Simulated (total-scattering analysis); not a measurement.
# Who sits next to whom in water?

Water at 270 K, in a periodic box of 1200 atoms; classical molecular dynamics, SPC/E water (Berendsen, Grigera and Straatsma, J. Phys. Chem. 91, 6269 (1987)). The density is 1.01 g/cm³. All curves are averages over 12.5 ps.

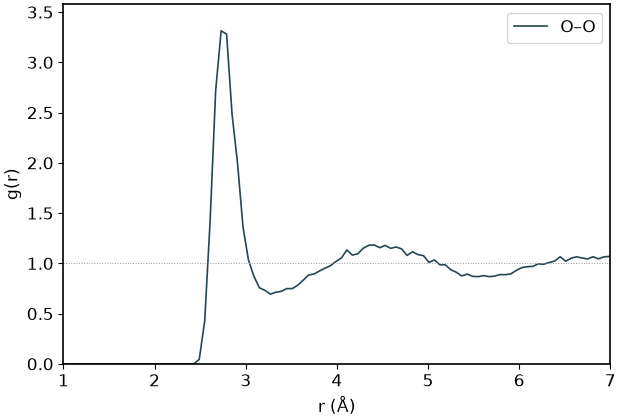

The O–O curve has its first peak at 2.76 Å and its first minimum at 3.30 Å. Counting up to there gives 4.34 O atoms around each O. g(r) doesn't fall to zero there (it stays at 0.71), so the count depends somewhat on where the shell is taken to end. At larger r the curves settle towards 1, since the order is only local. All other kinds of pairs, those with hydrogen among them, are left out.

Values given without a source come from calculations.

Run time: 5.8 min on 1 thread of Arm Neoverse V1, shared host (LAMMPS, dynamics of 63300 steps in all, H2O, 1200 atoms).
